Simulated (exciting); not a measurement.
The Hf L₃ edge of atom 1 in HfS2, space group P-3m1, with 6 S at 2.54 Å (octahedral, site symmetry -3m), was computed at 2 levels: exchange and screened direct term (singlet BSE) and independent particles. Common settings: exciting, all-electron LAPW+lo, LDA, 5×5×2 shifted k points, 30 conduction bands, |G+q| up to 3 bohr⁻¹ (2 in the exchange term), full RPA screening with nempty = 56, Lorentzian half width 2.4 eV.

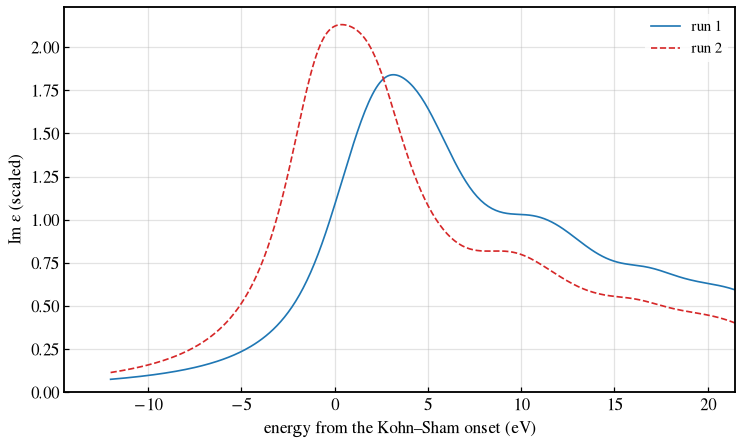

Energy from the Kohn–Sham onset, core level to the lowest empty state found on the meshes used; all runs on one relative scale.

Question: Which run is which, and why?

Run 1: independent particles; highest local maximum in the window at 3.1 eV. Run 2: exchange and screened direct term (singlet BSE); highest local maximum in the window at 0.4 eV. The attractive direct term pulls weight down: the curves pass 0.32 at -3.7 and -6.6 eV in the order of the runs. Fine structure above the first lines is partly noise of the 50-point mesh.

Wall times in the study that this comes from, which may hold more runs than are used here (exciting, LDA, LAPW, HfS2, 3 atoms, k-mesh 5×5×2), on shared hosts:

| run | empty bands | hardware | runs | wall time |
| --- | --- | --- | --- | --- |
| SCF | – | 2 MPI ranks of Intel Xeon Platinum 8488C (Sapphire Rapids) | 2 | 27 to 38 s each |
| core-level BSE | 30 | 2 MPI ranks of Intel Xeon Platinum 8488C (Sapphire Rapids) | 1 | 36 min |
| independent-particle core spectrum, from stored matrix elements | 30 | 2 threads of Intel Xeon Platinum 8488C (Sapphire Rapids) | 1 | 3 s |

Each time is that of one step. Some steps read the files of earlier runs, which need not all be listed here.

[Hosts, paths, dates, database ids (printed as entryN), source tags and the programs' standing remarks are cut or masked in the printed files.]
